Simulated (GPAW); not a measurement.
# Magnetic state of CaCo2P2 from several starts

Does CaCo2P2 prefer parallel or opposed moments, or none?

Main program and level: GPAW 26.7.0; PBE; plane waves with GPAW's PAW setups, scalar-relativistic.

The experiments to compare with:

For CaCo2P2, ThCr2Si2-type (literature value), “Physical Properties of Metallic Antiferromagnetic CaCo1.86As2 Single Crystals” (2014, arxiv:1402.6725) quotes earlier work: moment (ordered moment per Co, in ab plane) 0.32 ± 0.02 μB [Literature value cited for comparison].

### 1. Set-up

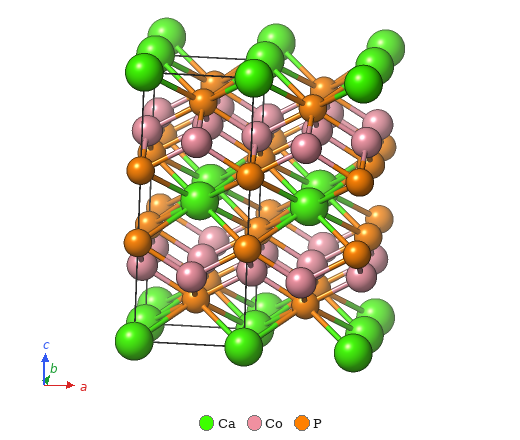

The starting structure, seen slightly off an axis (calcium green, cobalt pink, phosphorus orange). 2×2×1 cells are drawn. This picture shows the conventional cell, with its axes. Some periodic images of atoms are drawn too.

The cell comes from a database of computed structures and need not be the stable phase.

### 2. Start 1: ferro ++

The parallel start comes first: it fits the smallest cell, keeps the most symmetry and shows whether parallel moments form.

order1.py

```python
import json
import numpy as np
from ase import Atoms
from ase.parallel import paropen, parprint
from gpaw import GPAW

atoms = Atoms(['Ca', 'Co', 'Co', 'P', 'P'],
    cell=[[-1.92276124, 1.92276124, 4.7599417],
         [1.92276124, -1.92276124, 4.7599417],
         [1.92276124, 1.92276124, -4.7599417]],
    scaled_positions=[[0.0, 0.0, 0.0],
         [0.25, 0.75, 0.5],
         [0.75, 0.25, 0.5],
         [0.6343299, 0.6343299, 0.0],
         [0.3656701, 0.3656701, 0.0]],
    pbc=True,
    magmoms=[0.0, 2.0, 2.0, 0.0, 0.0])
atoms.calc = GPAW(mode={'name': 'pw', 'ecut': 550},
    xc='PBE',
    kpts={'size': (12, 12, 12), 'gamma': True},
    occupations={'name': 'fermi-dirac', 'width': 0.05},
    convergence={'density': 1e-05, 'energy': 1e-05},
    maxiter=200,
    symmetry={'tolerance': 1e-4},
    txt='order1.txt')
e = atoms.get_potential_energy(force_consistent=True)
res = {'free_energy': e, 'energy_sigma0': atoms.get_potential_energy(), 'fermi_energy': atoms.calc.get_fermi_level()}
res['moments'] = atoms.get_magnetic_moments().tolist()
res['total'] = atoms.get_magnetic_moment()
parprint('site moments (muB):', np.round(res['moments'], 3))
parprint(f"total moment: {res['total']:.3f} muB")
parprint(f'free energy: {e:.6f} eV')
atoms.calc.write('order1.gpw')
with paropen('results.json', 'w') as f:
    json.dump(res, f)
```

On the command line:

```console
> OMP_NUM_THREADS=1 mpirun -n 4 gpaw python order1.py > order1.log
```

Numbers of over 12 decimals in the logs are rounded to 6 here.

The log of the run:

```text
site moments (muB): [0.004 0.581 0.581 0.006 0.006]
total moment: 1.181 muB
free energy: -33.459345 eV

--- order1.txt ---
Input parameters:
  mode=PW(ecut=550),
  convergence={'density': 1e-05, 'energy': 1e-05},
  kpts=MonkhorstPack(size=(12, 12, 12), gamma=True),
  maxiter=200,
  occupations=Occupations(name='fermi-dirac', width=0.05),
  symmetry=Symmetry(tolerance=0.0001),
  xc=XC(name='PBE')

Diagonalizing LCAO Hamiltonian
Converting LCAO to pw mode

       P

       P Co
            Co

       Ca

Atoms  # Å, Bohr magnetons
|   | symbol |         x |        y |        z |    initial magnetic moments |
|---|--------|-----------|----------|----------|-----------------------------|
| 0 |     Ca |  0.000000 | 0.000000 | 0.000000 | ( 0.0000,  0.0000,  0.0000) |
| 1 |     Co |  1.922761 | 0.000000 | 2.379971 | ( 0.0000,  0.0000,  2.0000) |
| 2 |     Co | -0.000000 | 1.922761 | 2.379971 | ( 0.0000,  0.0000,  2.0000) |
| 3 |      P | -0.000000 | 0.000000 | 6.038747 | ( 0.0000,  0.0000,  0.0000) |
| 4 |      P | -0.000000 | 0.000000 | 3.481137 | ( 0.0000,  0.0000,  0.0000) |

Unit cell  # Å
| periodic |         x |         y |         z |  lengths |     angles |
|----------|-----------|-----------|-----------|----------|------------|
|      yes | -1.922761 |  1.922761 |  4.759942 | 5.481885 | 138.933833 |
|      yes |  1.922761 | -1.922761 |  4.759942 | 5.481885 | 138.933833 |
|      yes |  1.922761 |  1.922761 | -4.759942 | 5.481885 |  59.475757 |

Number of symmetries: 16

BZ-sampling:
  Number of BZ points: 1728
  Number of IBZ points: 163

  Monkhorst-Pack size: [12, 12, 12]
  Monkhorst-Pack shift: [0.041667, 0.041667, 0.041667]

K-points  # in reciprocal-cell coordinates
|     |                                coordinates |     weight |
|-----|--------------------------------------------|------------|
|   0 | ( -0.00000000,  -0.00000000,  -0.00000000) | 0.00057870 |
|   1 | (  0.08333333,  -0.08333333,  -0.00000000) | 0.00231481 |
|   2 | (  0.08333333,  -0.08333333,   0.08333333) | 0.00231481 |
|   3 | (  0.08333333,  -0.00000000,  -0.00000000) | 0.00462963 |
|   4 | (  0.08333333,   0.08333333,  -0.08333333) | 0.00115741 |
|   5 | (  0.16666667,  -0.16666667,  -0.00000000) | 0.00231481 |
|   6 | (  0.16666667,  -0.16666667,   0.08333333) | 0.00462963 |
|   7 | (  0.16666667,  -0.16666667,   0.16666667) | 0.00231481 |
|   8 | (  0.16666667,  -0.08333333,  -0.00000000) | 0.00925926 |
|   9 | (  0.16666667,  -0.08333333,   0.08333333) | 0.00462963 |
| ... |                                            |            |
| 162 | (  0.50000000,   0.50000000,   0.50000000) | 0.00057870 |

Plane wave coefficients: 2093
Cutoff: 550.0 eV

Spin-components: 2 (collinear spins)
Bands:           30
Projectors:      27
Spin-degeneracy: 1
Datatype:        complex128

Parallelization:
  kpt:    4
  domain: 1
  band:   1

Density:
  Valence electrons: 38.0
  Components: 2
  Grid points: [30 30 30]
  Charge: 0.0  # |e|

Potential:
  Grid points: [30 30 30]

species:
  Ca:
    name:    Calcium
    Z:       20.0
    valence: 10
    core:    10
    charge:  0.0  # [|e|]
    compensation charges:
      type: gauss
      rc: 0.37  # [Å]
      lmax: 2
    cutoffs:
      filter: 2.10  # [Å]
      core: 1.17  # [Å]
    projectors
    | kind |    occ | energy [eV] | rcut [Å] |
    |------|--------|-------------|----------|
    |   3s |  2.000 |     -47.086 |    1.175 |
    |   4s |  2.000 |      -3.766 |    1.175 |
    |   3p |  6.000 |     -28.008 |    1.154 |
    |    p |        |      -0.797 |    1.154 |
    |    d |        |       0.000 |    0.937 |

    Using partial waves for Ca as LCAO basis

  Co:
    name:    Cobalt
    Z:       27.0
    valence: 9
    core:    18
    charge:  0.0  # [|e|]
    compensation charges:
      type: gauss
      rc: 0.32  # [Å]
      lmax: 2
    cutoffs:
      filter: 1.87  # [Å]
      core: 2.55  # [Å]
    projectors
    | kind |    occ | energy [eV] | rcut [Å] |
    |------|--------|-------------|----------|
    |   4s |  2.000 |      -5.469 |    1.005 |
    |   4p |  0.000 |      -1.277 |    1.058 |
    |   3d |  7.000 |      -8.205 |    1.005 |
    |    s |        |      21.742 |    1.005 |
    |    p |        |      25.934 |    1.058 |
    |    d |        |      19.007 |    1.005 |

    Using partial waves for Co as LCAO basis

  P:
    name:    Phosphorus
    Z:       15.0
    valence: 5
    core:    10
    charge:  0.0  # [|e|]
    compensation charges:
      type: gauss
      rc: 0.30  # [Å]
      lmax: 2
    cutoffs:
      filter: 1.69  # [Å]
      core: 1.81  # [Å]
    projectors
    | kind |    occ | energy [eV] | rcut [Å] |
    |------|--------|-------------|----------|
    |   3s |  2.000 |     -13.968 |    0.953 |
    |   3p |  3.000 |      -5.506 |    0.953 |
    |    s |        |      13.244 |    0.953 |
    |    p |        |      21.705 |    0.953 |
    |    d |        |       0.000 |    0.953 |

    Using partial waves for P as LCAO basis

Reference energy: -112922.116361  # eV

eigensolver:
  PPCG
  Converge bands: occupied
  niter=2

density mixing:
  MSR1-Mixer
  Pratt-step length: 0.05
  Maximum mixing coefficient: 0.75
  Old densities: 10
  SVD Regularization: 0.005
  Good broyden scale: 1.0
  Trust region scale: 1.0
  Backstep threshold: 4.0
  History deletion threshold: 6.0
  Fourier metric: weight=20.0, sigma=0.015

occupation numbers:
  Fermi-Dirac:
    width: 0.0500  # eV

poisson solver:
  ecut: 4400.0  # eV

xc functional:
  name: PBE with 2 nearest neighbor stencil

convergence criteria:
- Maximum integral of absolute [dens]ity change: 1e-05 electrons / valence electron
- Maximum [total energy] change in last 3 cyles: 1e-05 eV / valence electron
- Maximum integral of absolute [eigenst]ate change: 4e-08 eV^2 / valence electron
maximum number of iterations: 200

SCF iterations
|iter     |      energy | eigst |  dens |  magmom |
|---------|-------------|-------|-------|---------|
|iter:   1|       0s |  -33.469386 | +0.70 |       |  +4.0108|
|iter:   2|      12s |  -33.248402 | -0.87 | -0.88 |  +3.9048|
|iter:   3|      23s |  -33.147040 | -1.77 | -0.97 |  +3.3171|
|iter:   4|      36s |  -33.341123 | -2.19 | -1.15 |  +2.3749|
|iter:   5|      47s |  -33.437746 | -2.18 | -1.47 |  +1.5151|
|iter:   6|      58s |  -33.445885 | -2.97 | -1.88 |  +1.2245|
|iter:   7|      69s |  -33.448429 | -3.47 | -2.10 |  +1.1592|
|iter:   8|      80s |  -33.448630 | -4.24 | -2.55 |  +1.1664|
|iter:   9|      91s |  -33.448719c| -5.34 | -2.97 |  +1.1796|
|iter:  10|     102s |  -33.448722c| -6.18 | -3.58 |  +1.1806|
|iter:  11|     114s |  -33.448721c| -7.01 | -4.06 |  +1.1809|
|iter:  12|     119s |  -33.448720c| -7.55c| -4.67 |  +1.1809|
|iter:  13|     125s |  -33.448720c| -8.05c| -5.22c|  +1.1808|

Converged in 13 steps
Energy contributions relative to reference atoms: (reference = -112922.116361)

Energy contributions:
  Kinetic:          41.642572
  Coulomb:         -30.889531
  Zero:             -0.656460
  External:          0.000000
  Xc:              -43.534676
  Entropy:          -0.021250
  Spinorbit:         0.000000
  ----------------------------
  Free energy:     -33.459345
  Extrapolated:    -33.448720

dipole moment: (-16.708292, -16.708292, 9.973991)  # |e|*Ang

Total magnetic moment: (0.000000, 0.000000, 1.180838)

Local magnetic moments
|        x |        y |        z |
|----------|----------|----------|
| 0.000000 | 0.000000 | 0.003567 |  # Ca   0
| 0.000000 | 0.000000 | 0.580924 |  # Co   1
| 0.000000 | 0.000000 | 0.580924 |  # Co   2
| 0.000000 | 0.000000 | 0.006383 |  # P    3
| 0.000000 | 0.000000 | 0.006383 |  # P    4

Fermi level: 9.706
Eigenvalues  # (at kpt = [-0.000, -0.000, -0.000])
| band index |      eig [eV] | occ [0-1] |      eig [eV] | occ [0-1] |
|------------|---------------|-----------|---------------|-----------|
|          0 |       -30.604 |     1.000 |       -30.598 |     1.000 |
|        ... |               |           |               |           |
|         11 |         6.080 |     1.000 |         6.159 |     1.000 |
|         12 |         6.080 |     1.000 |         6.797 |     1.000 |
|         13 |         7.983 |     1.000 |         8.518 |     1.000 |
|         14 |         8.092 |     1.000 |         8.554 |     1.000 |
|         15 |         8.374 |     1.000 |         8.703 |     1.000 |
|         16 |         8.607 |     1.000 |         8.965 |     1.000 |
|         17 |         8.607 |     1.000 |         8.965 |     1.000 |
|         18 |         8.769 |     1.000 |         9.956 |     0.007 |
|         19 |        10.296 |     0.000 |        10.309 |     0.000 |
|         20 |        11.001 |     0.000 |        11.275 |     0.000 |
|         21 |        11.001 |     0.000 |        11.275 |     0.000 |
|         22 |        13.570 |     0.000 |        13.640 |     0.000 |
|         23 |        13.750 |     0.000 |        13.898 |     0.000 |
|         24 |        13.814 |     0.000 |        13.927 |     0.000 |
|         25 |        13.875 |     0.000 |        14.074 |     0.000 |
|        ... |               |           |               |           |
|         29 |        16.347 |     0.000 |        16.366 |     0.000 |

No gap
No difference between direct/indirect transitions
```

Run time: 2.4 min. Hardware: 4 MPI ranks of Arm Neoverse V2, shared host; peak memory 1.2 GiB.

Spin moment in the augmentation sphere by atom:

```csv
atom,spin moment in the augmentation sphere (μB)
Ca1,0.004
Co2,0.581
Co3,0.581
P4,0.006
P5,0.006
```

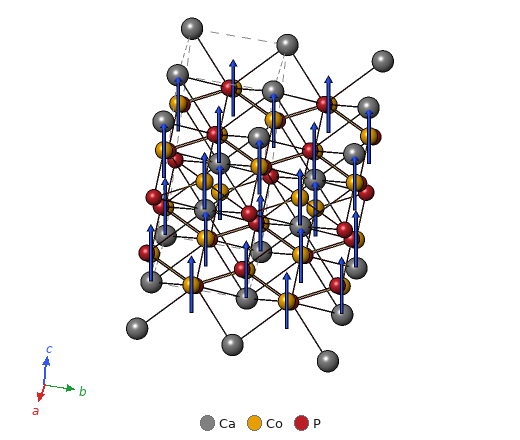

Spin moment in the augmentation sphere as arrows, the longest 0.581 μB. Up and down stand for the sign. Arrows give size and sign along the axis of quantisation, drawn up and down the page. 2×2×1 conventional cells are drawn. Some periodic images of atoms are drawn too.

Read from the output:

* magnetization: 1.181 μB
* final state: ferromagnetic

After 13 cycles the largest moment stands at 0.581 μB.

### 3. Order 2, typed as antiferro +-

Another pattern of signs weighs the neighbour shells otherwise.

order2.py is the script of step 2 with these lines changed:

```diff
@@ -16,3 +16,3 @@
     pbc=True,
-    magmoms=[0.0, 2.0, 2.0, 0.0, 0.0])
+    magmoms=[0.0, 2.0, -2.0, 0.0, 0.0])
 atoms.calc = GPAW(mode={'name': 'pw', 'ecut': 550},
@@ -24,3 +24,3 @@
     symmetry={'tolerance': 1e-4},
-    txt='order1.txt')
+    txt='order2.txt')
 e = atoms.get_potential_energy(force_consistent=True)
@@ -32,3 +32,3 @@
 parprint(f'free energy: {e:.6f} eV')
-atoms.calc.write('order1.gpw')
+atoms.calc.write('order2.gpw')
 with paropen('results.json', 'w') as f:
```

On the command line:

```console
> OMP_NUM_THREADS=1 mpirun -n 4 gpaw python order2.py > order2.log
```

The log of the run:

```text
site moments (muB): [0. 0. 0. 0. 0.]
total moment: 0.000 muB
free energy: -33.383094 eV

--- order2.txt ---
Input parameters:
  mode=PW(ecut=550),
  convergence={'density': 1e-05, 'energy': 1e-05},
  kpts=MonkhorstPack(size=(12, 12, 12), gamma=True),
  maxiter=200,
  occupations=Occupations(name='fermi-dirac', width=0.05),
  symmetry=Symmetry(tolerance=0.0001),
  xc=XC(name='PBE')

Diagonalizing LCAO Hamiltonian
Converting LCAO to pw mode

       P

       P Co
            Co

       Ca

Atoms  # Å, Bohr magnetons
|   | symbol |         x |        y |        z |    initial magnetic moments |
|---|--------|-----------|----------|----------|-----------------------------|
| 0 |     Ca |  0.000000 | 0.000000 | 0.000000 | ( 0.0000,  0.0000,  0.0000) |
| 1 |     Co |  1.922761 | 0.000000 | 2.379971 | ( 0.0000,  0.0000,  2.0000) |
| 2 |     Co | -0.000000 | 1.922761 | 2.379971 | ( 0.0000,  0.0000, -2.0000) |
| 3 |      P | -0.000000 | 0.000000 | 6.038747 | ( 0.0000,  0.0000,  0.0000) |
| 4 |      P | -0.000000 | 0.000000 | 3.481137 | ( 0.0000,  0.0000,  0.0000) |

Unit cell  # Å
| periodic |         x |         y |         z |  lengths |     angles |
|----------|-----------|-----------|-----------|----------|------------|
|      yes | -1.922761 |  1.922761 |  4.759942 | 5.481885 | 138.933833 |
|      yes |  1.922761 | -1.922761 |  4.759942 | 5.481885 | 138.933833 |
|      yes |  1.922761 |  1.922761 | -4.759942 | 5.481885 |  59.475757 |

Number of symmetries: 8

BZ-sampling:
  Number of BZ points: 1728
  Number of IBZ points: 163

  Monkhorst-Pack size: [12, 12, 12]
  Monkhorst-Pack shift: [0.041667, 0.041667, 0.041667]

Plane wave coefficients: 2093
Cutoff: 550.0 eV

Spin-components: 2 (collinear spins)
Bands:           27
Projectors:      27
Spin-degeneracy: 1
Datatype:        complex128

Parallelization:
  kpt:    4
  domain: 1
  band:   1

Density:
  Valence electrons: 38.0
  Components: 2
  Grid points: [30 30 30]
  Charge: 0.0  # |e|

Potential:
  Grid points: [30 30 30]

[... setups left out ...]
Reference energy: -112922.116361  # eV

eigensolver:
  PPCG
  Converge bands: occupied
  niter=2

density mixing:
  MSR1-Mixer
  Pratt-step length: 0.05
  Maximum mixing coefficient: 0.75
  Old densities: 10
  SVD Regularization: 0.005
  Good broyden scale: 1.0
  Trust region scale: 1.0
  Backstep threshold: 4.0
  History deletion threshold: 6.0
  Fourier metric: weight=20.0, sigma=0.015

occupation numbers:
  Fermi-Dirac:
    width: 0.0500  # eV

poisson solver:
  ecut: 4400.0  # eV

xc functional:
  name: PBE with 2 nearest neighbor stencil

convergence criteria:
- Maximum integral of absolute [dens]ity change: 1e-05 electrons / valence electron
- Maximum [total energy] change in last 3 cyles: 1e-05 eV / valence electron
- Maximum integral of absolute [eigenst]ate change: 4e-08 eV^2 / valence electron
maximum number of iterations: 200

SCF iterations
|iter     |      energy | eigst |  dens |  magmom |
|---------|-------------|-------|-------|---------|
|iter:   1|       0s |  -33.216747 | +0.69 |       |  -0.0000|
|iter:   2|      10s |  -32.957432 | -0.79 | -0.85 |  -0.0000|
|iter:   3|      20s |  -32.898538 | -1.62 | -0.95 |  -0.0000|
|iter:   4|      30s |  -33.110369 | -2.00 | -1.12 |  +0.0000|
|iter:   5|      40s |  -33.287900 | -1.89 | -1.37 |  -0.0000|
|iter:   6|      50s |  -33.342574 | -2.19 | -1.74 |  +0.0000|
|iter:   7|      60s |  -33.356937 | -2.49 | -1.87 |  -0.0000|
|iter:   8|      70s |  -33.358213 | -3.46 | -2.31 |  +0.0000|
|iter:   9|      80s |  -33.358912 | -4.31 | -2.65 |  -0.0000|
|iter:  10|      90s |  -33.359183 | -4.28 | -3.00 |  +0.0000|
|iter:  11|     101s |  -33.359244c| -4.34 | -3.26 |  -0.0000|
|iter:  12|     111s |  -33.359280c| -4.39 | -3.19 |  +0.0000|
|iter:  13|     121s |  -33.359272c| -5.22 | -3.20 |  +0.0000|
|iter:  14|     131s |  -33.359261c| -5.19 | -3.30 |  +0.0000|
|iter:  15|     141s |  -33.359272c| -5.49 | -3.53 |  +0.0000|
|iter:  16|     152s |  -33.359275c| -5.85 | -4.04 |  +0.0001|
|iter:  17|     161s |  -33.359274c| -6.64 | -4.45 |  +0.0001|
|iter:  18|     171s |  -33.359274c| -7.43c| -4.92 |  +0.0002|
|iter:  19|     176s |  -33.359274c| -8.41c| -5.29c|  +0.0002|

Converged in 19 steps
Energy contributions relative to reference atoms: (reference = -112922.116361)

Energy contributions:
  Kinetic:          40.596281
  Coulomb:         -30.023728
  Zero:             -0.656702
  External:          0.000000
  Xc:              -43.251305
  Entropy:          -0.047640
  Spinorbit:         0.000000
  ----------------------------
  Free energy:     -33.383094
  Extrapolated:    -33.359274

dipole moment: (-16.707671, -16.707671, 9.973535)  # |e|*Ang

Total magnetic moment: (0.000000, 0.000000, 0.000227)

Local magnetic moments
|        x |        y |        z |
|----------|----------|----------|
| 0.000000 | 0.000000 | 0.000001 |  # Ca   0
| 0.000000 | 0.000000 | 0.000138 |  # Co   1
| 0.000000 | 0.000000 | 0.000070 |  # Co   2
| 0.000000 | 0.000000 | 0.000003 |  # P    3
| 0.000000 | 0.000000 | 0.000003 |  # P    4

Fermi level: 9.750
Eigenvalues  # (at kpt = [-0.000, -0.000, -0.000])
| band index |      eig [eV] | occ [0-1] |      eig [eV] | occ [0-1] |
|------------|---------------|-----------|---------------|-----------|
|          0 |       -30.615 |     1.000 |       -30.615 |     1.000 |
|        ... |               |           |               |           |
|         11 |         6.123 |     1.000 |         6.123 |     1.000 |
|         12 |         6.410 |     1.000 |         6.410 |     1.000 |
|         13 |         8.262 |     1.000 |         8.262 |     1.000 |
|         14 |         8.331 |     1.000 |         8.332 |     1.000 |
|         15 |         8.596 |     1.000 |         8.596 |     1.000 |
|         16 |         8.802 |     1.000 |         8.802 |     1.000 |
|         17 |         8.802 |     1.000 |         8.802 |     1.000 |
|         18 |         9.415 |     0.999 |         9.416 |     0.999 |
|         19 |        10.299 |     0.000 |        10.299 |     0.000 |
|         20 |        11.145 |     0.000 |        11.145 |     0.000 |
|         21 |        11.145 |     0.000 |        11.145 |     0.000 |
|         22 |        13.596 |     0.000 |        13.596 |     0.000 |
|         23 |        13.851 |     0.000 |        13.851 |     0.000 |
|         24 |        13.866 |     0.000 |        13.866 |     0.000 |
|         25 |        13.974 |     0.000 |        13.974 |     0.000 |
|         26 |        14.622 |     0.000 |        14.622 |     0.000 |

No gap
No difference between direct/indirect transitions
```

Wall time 3.2 min (4 MPI ranks); peak memory 1.2 GiB; 13 min of CPU time.

Spin moment in the augmentation sphere by atom:

```csv
atom,spin moment in the augmentation sphere (μB)
Ca1,0.0000
Co2,0.0001
Co3,0.0001
P4,0.0000
P5,0.0000
```

Read from the output:

```
final state : non-magnetic
```

It lies 38.1 meV a seeded atom over the first start.

[end of part 1 of 2]

[Logs and program files are shortened in this print: banners, set-up blocks, solver, clock and traceback lines can be left out without a mark of their own.]

[Logs are printed without paths, hosts, clocks, repeated set-up lines and the standing remarks that a program may print on its own settings, such as how far it seeks lower states.]

[Hosts, paths, dates, database ids (printed as entryN), source tags and the programs' standing remarks are cut or masked in the printed files.]

[Where a cell is said to come from a database of computed structures, the database is the Materials Project.]
